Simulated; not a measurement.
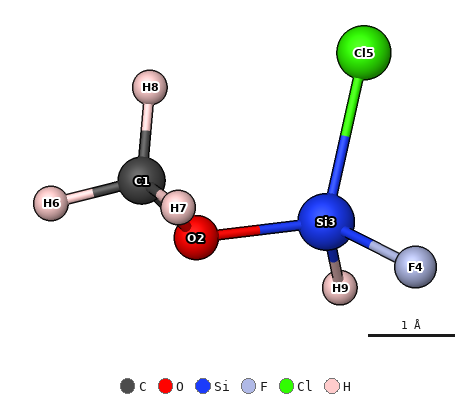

Fig. 1: The starting structure (ball-and-stick view, seen at a tilt; atoms are numbered from 1 in the order of the input). Bond lengths as drawn: Cl–Si 2.04 Å, C–H 1.09 Å, C–O 1.42 Å, F–Si 1.59 Å, H–Si 1.47 Å and O–Si 1.61 Å.

## Molecular dynamics, with input and output: CH₄ClFOSi (part 1 of 2)

- system: CH₄ClFOSi, SMILES CO[SiH](F)Cl
- method: RKS revPBE/def2-SVP

The geometry comes from this level: PBE0-D4/def2-TZVP. Figures and captions count atoms from 1; the log counts them from 0 in places.

## Input
```yaml
crystal:
  periodic: [false, false, false]
  atoms:
    - {symbol: C, position_ang: [-1.382297, -0.152840, 0.047777]}
    - {symbol: O, position_ang: [-0.141885, -0.627268, -0.440627]}
    - {symbol: Si, position_ang: [1.329816, -0.058956, -0.123469]}
    - {symbol: F, position_ang: [1.718596, -0.298904, 1.397189]}
    - {symbol: Cl, position_ang: [1.415189, 1.958248, -0.418701]}
    - {symbol: H, position_ang: [-2.173536, -0.683667, -0.481295]}
    - {symbol: H, position_ang: [-1.477472, -0.347517, 1.119075]}
    - {symbol: H, position_ang: [-1.490270, 0.920030, -0.133337]}
    - {symbol: H, position_ang: [2.290259, -0.755424, -0.983711]}
basis:
  gaussian: {orbitals: def2-SVP}
hamiltonian: {xc: {name: revPBE}}
md: {timestep: 0.5 fs, n_steps: 50, ensemble: nvt_langevin, temperature: 500, initial_velocities: maxwell_boltzmann, friction: 0.01, seed: 953}
```

Run on 4 threads of Intel Xeon, 15 GiB of memory available, shared host.

Launched with:
```bash
dft run in.yaml --threads 4 --pin off --events-out ev --progress --plain --max-ram 10444MiB
```

## The program's output
```
Functional definition: revPBE
  name "revPBE"
  cite "Zhang & Yang, Phys. Rev. Lett. 80, 890 (1998) doi:10.1103/PhysRevLett.80.890"
  cite "Perdew, Burke & Ernzerhof, Phys. Rev. Lett. 77, 3865 (1996) doi:10.1103/PhysRevLett.77.3865"
  parameter kappa = 1.245
  parameter beta = 0.06672455060314922
  exchange = pbe_x(kappa = kappa, mu = beta*pi^2/3)
  correlation = pbe_c(beta = beta)
1072 factors; their error is unknown
mean field evaluation 1: about -26246.8297 eV, gradient 5.7e1 eV
mean field evaluation 2: about -26227.6665 eV, gradient 1.2e2 eV
mean field evaluation 4: about -26253.1283 eV, gradient 7.5e0 eV
mean field evaluation 8: about -26253.2240 eV, gradient 1.2e-1 eV
mean field evaluation 16: about -26253.1566 eV, gradient 1.5e-4 eV
mean field -26253.15661230 eV, -964.7857104733 hartree, gradient 3.1e-5 eV, S^2 0.000000; 0 other end points of the search recorded, 0 dependent functions left out
the calculation of the forces begins
reference -26253.15665218 eV, -964.7857119390 hartree; 29, 29 occupied and 69, 69 virtual orbitals, 1072 factors
md step     0: t =     0.00 fs  T =   444.4 K  F+E_penalty+E_count = -26253.15661230 eV  E_kin = 0.517040 eV  (27 SCF iters)
these checks for a lower state are left out or cut short: starts, cluster_reference, orbital_swaps, neighbouring_geometries, increment
1072 factors; their error is unknown
mean field -26253.16615644 eV, -964.7860612141 hartree, gradient 9.9e-6 eV, S^2 0.000000; 0 other end points of the search recorded, 0 dependent functions left out
the calculation of the forces begins
reference -26253.16619627 eV, -964.7860626776 hartree; 29, 29 occupied and 69, 69 virtual orbitals, 1072 factors
md step     1: t =     0.50 fs  T =   441.4 K  F+E_penalty+E_count = -26253.16615644 eV  E_kin = 0.513513 eV  (29 SCF iters)
[... from here on the SCF iterations and repeated set-up lines of each step are left out, up to the last step ...]
md step     2: t =     1.00 fs  T =   420.8 K  F+E_penalty+E_count = -26253.16512955 eV  E_kin = 0.489547 eV  (29 SCF iters)
md step     3: t =     1.50 fs  T =   431.7 K  F+E_penalty+E_count = -26253.15387882 eV  E_kin = 0.502170 eV  (30 SCF iters)
md step     4: t =     2.00 fs  T =   454.8 K  F+E_penalty+E_count = -26253.13365726 eV  E_kin = 0.529042 eV  (30 SCF iters)
md step     5: t =     2.50 fs  T =   430.1 K  F+E_penalty+E_count = -26253.11104092 eV  E_kin = 0.500410 eV  (30 SCF iters)
md step     6: t =     3.00 fs  T =   416.9 K  F+E_penalty+E_count = -26253.09293004 eV  E_kin = 0.484963 eV  (30 SCF iters)
md step     7: t =     3.50 fs  T =   381.9 K  F+E_penalty+E_count = -26253.08462327 eV  E_kin = 0.444270 eV  (29 SCF iters)
md step     8: t =     4.00 fs  T =   365.3 K  F+E_penalty+E_count = -26253.08750820 eV  E_kin = 0.424996 eV  (30 SCF iters)
md step     9: t =     4.50 fs  T =   382.8 K  F+E_penalty+E_count = -26253.09838087 eV  E_kin = 0.445343 eV  (30 SCF iters)
md step    10: t =     5.00 fs  T =   376.1 K  F+E_penalty+E_count = -26253.11260706 eV  E_kin = 0.437475 eV  (30 SCF iters)
md step    11: t =     5.50 fs  T =   390.2 K  F+E_penalty+E_count = -26253.12524174 eV  E_kin = 0.453894 eV  (29 SCF iters)
md step    12: t =     6.00 fs  T =   375.1 K  F+E_penalty+E_count = -26253.13175056 eV  E_kin = 0.436357 eV  (31 SCF iters)
md step    13: t =     6.50 fs  T =   365.1 K  F+E_penalty+E_count = -26253.12856988 eV  E_kin = 0.424790 eV  (30 SCF iters)
md step    14: t =     7.00 fs  T =   328.4 K  F+E_penalty+E_count = -26253.11372714 eV  E_kin = 0.382095 eV  (30 SCF iters)
md step    15: t =     7.50 fs  T =   309.9 K  F+E_penalty+E_count = -26253.08716054 eV  E_kin = 0.360538 eV  (30 SCF iters)
md step    16: t =     8.00 fs  T =   284.6 K  F+E_penalty+E_count = -26253.05428279 eV  E_kin = 0.331059 eV  (30 SCF iters)
md step    17: t =     8.50 fs  T =   237.5 K  F+E_penalty+E_count = -26253.02213618 eV  E_kin = 0.276274 eV  (29 SCF iters)
md step    18: t =     9.00 fs  T =   212.2 K  F+E_penalty+E_count = -26252.99492199 eV  E_kin = 0.246918 eV  (29 SCF iters)
md step    19: t =     9.50 fs  T =   189.9 K  F+E_penalty+E_count = -26252.97808546 eV  E_kin = 0.220894 eV  (29 SCF iters)
md step    20: t =    10.00 fs  T =   192.9 K  F+E_penalty+E_count = -26252.97508405 eV  E_kin = 0.224431 eV  (30 SCF iters)
md step    21: t =    10.50 fs  T =   212.5 K  F+E_penalty+E_count = -26252.98315650 eV  E_kin = 0.247209 eV  (30 SCF iters)
md step    22: t =    11.00 fs  T =   217.7 K  F+E_penalty+E_count = -26252.99794478 eV  E_kin = 0.253294 eV  (30 SCF iters)
md step    23: t =    11.50 fs  T =   234.3 K  F+E_penalty+E_count = -26253.01199159 eV  E_kin = 0.272602 eV  (30 SCF iters)
md step    24: t =    12.00 fs  T =   252.7 K  F+E_penalty+E_count = -26253.02030661 eV  E_kin = 0.293943 eV  (30 SCF iters)
md step    25: t =    12.50 fs  T =   242.0 K  F+E_penalty+E_count = -26253.02108507 eV  E_kin = 0.281531 eV  (30 SCF iters)
md step    26: t =    13.00 fs  T =   241.8 K  F+E_penalty+E_count = -26253.01654154 eV  E_kin = 0.281271 eV  (30 SCF iters)
md step    27: t =    13.50 fs  T =   237.4 K  F+E_penalty+E_count = -26253.01005122 eV  E_kin = 0.276136 eV  (31 SCF iters)
md step    28: t =    14.00 fs  T =   225.3 K  F+E_penalty+E_count = -26253.00325689 eV  E_kin = 0.262086 eV  (30 SCF iters)
md step    29: t =    14.50 fs  T =   214.5 K  F+E_penalty+E_count = -26252.99945311 eV  E_kin = 0.249590 eV  (30 SCF iters)
md step    30: t =    15.00 fs  T =   224.8 K  F+E_penalty+E_count = -26252.99954555 eV  E_kin = 0.261530 eV  (30 SCF iters)
md step    31: t =    15.50 fs  T =   226.5 K  F+E_penalty+E_count = -26253.00281605 eV  E_kin = 0.263512 eV  (31 SCF iters)
md step    32: t =    16.00 fs  T =   241.1 K  F+E_penalty+E_count = -26253.01056977 eV  E_kin = 0.280517 eV  (31 SCF iters)
md step    33: t =    16.50 fs  T =   253.9 K  F+E_penalty+E_count = -26253.02219448 eV  E_kin = 0.295385 eV  (30 SCF iters)
md step    34: t =    17.00 fs  T =   290.8 K  F+E_penalty+E_count = -26253.03325294 eV  E_kin = 0.338347 eV  (30 SCF iters)
md step    35: t =    17.50 fs  T =   287.2 K  F+E_penalty+E_count = -26253.04159518 eV  E_kin = 0.334089 eV  (30 SCF iters)
md step    36: t =    18.00 fs  T =   308.1 K  F+E_penalty+E_count = -26253.04664773 eV  E_kin = 0.358420 eV  (30 SCF iters)
md step    37: t =    18.50 fs  T =   329.4 K  F+E_penalty+E_count = -26253.04749564 eV  E_kin = 0.383147 eV  (31 SCF iters)
md step    38: t =    19.00 fs  T =   351.8 K  F+E_penalty+E_count = -26253.04615373 eV  E_kin = 0.409306 eV  (28 SCF iters)
md step    39: t =    19.50 fs  T =   384.6 K  F+E_penalty+E_count = -26253.04496385 eV  E_kin = 0.447439 eV  (30 SCF iters)
md step    40: t =    20.00 fs  T =   390.7 K  F+E_penalty+E_count = -26253.04921039 eV  E_kin = 0.454474 eV  (31 SCF iters)
md step    41: t =    20.50 fs  T =   389.8 K  F+E_penalty+E_count = -26253.06105088 eV  E_kin = 0.453511 eV  (30 SCF iters)
md step    42: t =    21.00 fs  T =   423.2 K  F+E_penalty+E_count = -26253.07860161 eV  E_kin = 0.492301 eV  (30 SCF iters)
md step    43: t =    21.50 fs  T =   421.3 K  F+E_penalty+E_count = -26253.09562049 eV  E_kin = 0.490100 eV  (30 SCF iters)
md step    44: t =    22.00 fs  T =   388.7 K  F+E_penalty+E_count = -26253.10425857 eV  E_kin = 0.452228 eV  (31 SCF iters)
md step    45: t =    22.50 fs  T =   345.1 K  F+E_penalty+E_count = -26253.10255541 eV  E_kin = 0.401448 eV  (31 SCF iters)
md step    46: t =    23.00 fs  T =   321.8 K  F+E_penalty+E_count = -26253.09084611 eV  E_kin = 0.374404 eV  (30 SCF iters)
md step    47: t =    23.50 fs  T =   301.5 K  F+E_penalty+E_count = -26253.06853889 eV  E_kin = 0.350805 eV  (30 SCF iters)
md step    48: t =    24.00 fs  T =   301.1 K  F+E_penalty+E_count = -26253.03829314 eV  E_kin = 0.350261 eV  (30 SCF iters)
md step    49: t =    24.50 fs  T =   306.7 K  F+E_penalty+E_count = -26253.00479316 eV  E_kin = 0.356764 eV  (31 SCF iters)
these checks for a lower state are left out or cut short: starts, cluster_reference, orbital_swaps, neighbouring_geometries, increment
1072 factors; their error is unknown
mean field -26252.97433970 eV, -964.7790120787 hartree, gradient 1.6e-5 eV, S^2 0.000000; 0 other end points of the search recorded, 0 dependent functions left out
the calculation of the forces begins
reference -26252.97437988 eV, -964.7790135556 hartree; 29, 29 occupied and 69, 69 virtual orbitals, 1072 factors
1072 factors; their error is unknown
mean field evaluation 416: about -26253.0388 eV, gradient 1.0e0 eV
mean field -26252.97433970 eV, -964.7790120787 hartree, gradient 1.6e-5 eV, S^2 0.000000; 1 other end points of the search recorded, 0 dependent functions left out
the calculation of the forces begins
reference -26252.97437988 eV, -964.7790135556 hartree; 29, 29 occupied and 69, 69 virtual orbitals, 1072 factors
md step    50: t =    25.00 fs  T =   267.4 K  F+E_penalty+E_count = -26252.97433970 eV  E_kin = 0.311127 eV  (29 SCF iters)
```

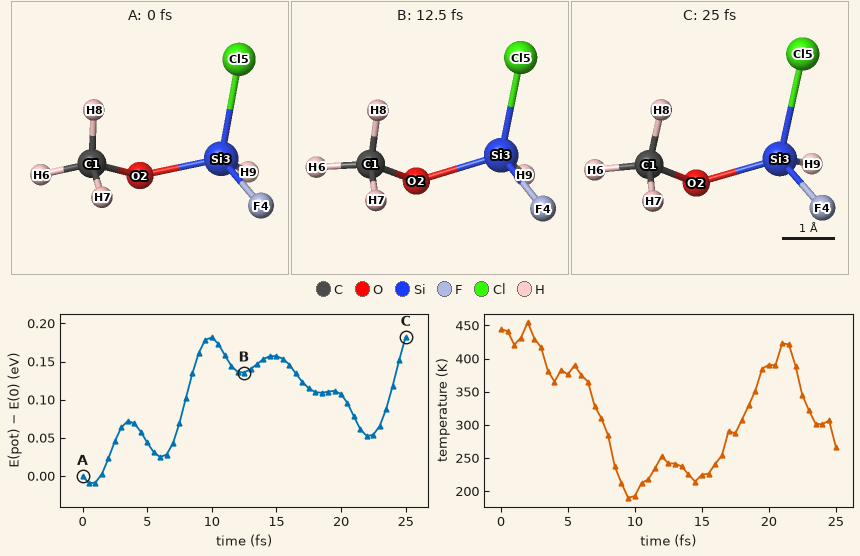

Fig. 2: Frames of the molecular dynamics (ball-and-stick, seen at a tilt) above the curves, on which the letters mark them. The trajectory kept here has 51 frames over 25 fs. The temperature starts at 444 K, ranges from 190 to 455 K and averages 304 K over the second half. The potential energy ends 0.182 eV above its first value. After an unweighted best fit of the last frame on the first, the root-mean-square displacement is 0.13 Å.

```
Total energy: -26252.97437988 eV, -964.7790135556 hartree
Atom 0 at    -1.440042    -0.247243     0.002070 Å, force    -0.432557     0.322992     0.277190 eV/Å
Atom 1 at    -0.198207    -0.809016    -0.479787 Å, force     0.438544     0.847930     0.395987 eV/Å
Atom 2 at     1.284721    -0.084340    -0.122606 Å, force     0.935921     0.144457    -1.992262 eV/Å
Atom 3 at     1.736488    -0.436004     1.388299 Å, force     0.056166    -0.038471     0.603557 eV/Å
Atom 4 at     1.449309     2.050795    -0.356567 Å, force    -0.481875    -1.021480     0.263683 eV/Å
Atom 5 at    -2.279955    -0.672962    -0.636432 Å, force     0.638227     0.572029     0.377219 eV/Å
Atom 6 at    -1.661063    -0.553283     1.079077 Å, force     0.300352     0.175254    -0.742495 eV/Å
Atom 7 at    -1.388496     0.902684    -0.033350 Å, force    -0.383666    -1.149664    -0.096481 eV/Å
Atom 8 at     2.377173    -0.594702    -1.136818 Å, force    -1.071113     0.146954     0.913601 eV/Å
Dipole moment:    -0.339680    -0.075932    -0.024771 e Å
```

## Trajectory as extended XYZ (Å, eV, eV/Å), 22 of the 51 frames kept, from step=0 to step=50
```
9
Properties=species:S:1:pos:R:3:forces:R:3 step=0 time_fs=0.0 energy=-26253.15661 temperature=444.4
C    -1.3823   -0.1528    0.0478    0.1917  -0.1154  -0.1258
O    -0.1419   -0.6273   -0.4406   -0.9612  -0.6814  -0.4729
Si    1.3298   -0.0590   -0.1235    0.8000   0.2300  -1.0731
F     1.7186   -0.2989    1.3972    0.4671  -0.2997   1.7706
Cl    1.4152    1.9582   -0.4187    0.0449   0.8214  -0.1433
H    -2.1735   -0.6837   -0.4813   -0.5178  -0.2731  -0.2630
H    -1.4775   -0.3475    1.1191   -0.1241  -0.0852   0.6145
H    -1.4903    0.9200   -0.1333   -0.1237   0.5986  -0.0688
H     2.2903   -0.7554   -0.9837    0.2230  -0.1952  -0.2381
9
Properties=species:S:1:pos:R:3:forces:R:3 step=2 time_fs=1.0 energy=-26253.16513 temperature=420.8
C    -1.3863   -0.1543    0.0470    0.2582   0.2936   0.0893
O    -0.1453   -0.6382   -0.4431   -0.8434  -0.4978  -0.3629
Si    1.3290   -0.0517   -0.1273    0.1563   0.2025  -0.3382
F     1.7207   -0.3038    1.4010    0.3791  -0.2066   1.4070
Cl    1.4186    1.9607   -0.4165    0.0395   0.8858  -0.1531
H    -2.1791   -0.6825   -0.4913   -0.4374  -0.1071  -0.1877
H    -1.4810   -0.3625    1.1293   -0.1200   0.0108   0.1859
H    -1.4660    0.9437   -0.1232   -0.1852  -0.0818   0.0344
H     2.2460   -0.7550   -0.9716    0.7529  -0.4993  -0.6747
9
Properties=species:S:1:pos:R:3:forces:R:3 step=5 time_fs=2.5 energy=-26253.11104 temperature=430.1
C    -1.3924   -0.1564    0.0443    0.2745   0.7071   0.5555
O    -0.1525   -0.6558   -0.4482   -0.5675  -0.1464  -0.1977
Si    1.3286   -0.0394   -0.1318   -0.6305  -0.0698   0.4293
F     1.7241   -0.3135    1.4063    0.2640  -0.0707   0.9251
Cl    1.4225    1.9644   -0.4124    0.0352   0.9995  -0.1643
H    -2.1930   -0.6858   -0.5034   -0.2169   0.1903  -0.0040
H    -1.4832   -0.3781    1.1502   -0.1174   0.1513  -0.5438
H    -1.4370    0.9790   -0.1035   -0.2921  -0.9798   0.0845
H     2.1954   -0.7612   -0.9669    1.2506  -0.7814  -1.0845
9
Properties=species:S:1:pos:R:3:forces:R:3 step=7 time_fs=3.5 energy=-26253.08462 temperature=381.9
C    -1.3962   -0.1588    0.0431    0.2468   0.8365   0.6850
O    -0.1584   -0.6681   -0.4519   -0.3477   0.1048  -0.0932
Si    1.3281   -0.0306   -0.1344   -0.8267  -0.5537   0.6174
F     1.7259   -0.3206    1.4104    0.1872   0.0249   0.6036
Cl    1.4242    1.9667   -0.4093    0.0359   1.0921  -0.1744
H    -2.2045   -0.6854   -0.5086   -0.0811   0.3177   0.0910
H    -1.4861   -0.3876    1.1576   -0.1170   0.2084  -0.7917
H    -1.4276    0.9930   -0.0945   -0.3273  -1.3324   0.0946
H     2.1759   -0.7759   -0.9746    1.2297  -0.6984  -1.0323
9
Properties=species:S:1:pos:R:3:forces:R:3 step=10 time_fs=5.0 energy=-26253.11261 temperature=376.1
C    -1.4013   -0.1621    0.0412    0.1854   0.5255   0.5247
O    -0.1671   -0.6856   -0.4577    0.0177   0.4457   0.0309
Si    1.3273   -0.0190   -0.1386   -0.6998  -1.6045   0.5643
F     1.7291   -0.3312    1.4175    0.0621   0.1737   0.1197
Cl    1.4271    1.9687   -0.4050    0.0395   1.2409  -0.1954
H    -2.2188   -0.6760   -0.5194    0.0425   0.3880   0.1753
H    -1.4947   -0.4009    1.1483   -0.1315   0.1808  -0.6621
H    -1.4232    0.9825   -0.0806   -0.3285  -1.1130   0.0314
H     2.1704   -0.8128   -0.9935    0.8126  -0.2372  -0.5888
```

Cost: the run behind this (9 atoms in its input) took 23 s of wall time on 4 threads of Intel Xeon 6975P-C. The machine was shared, and the program was a development build.
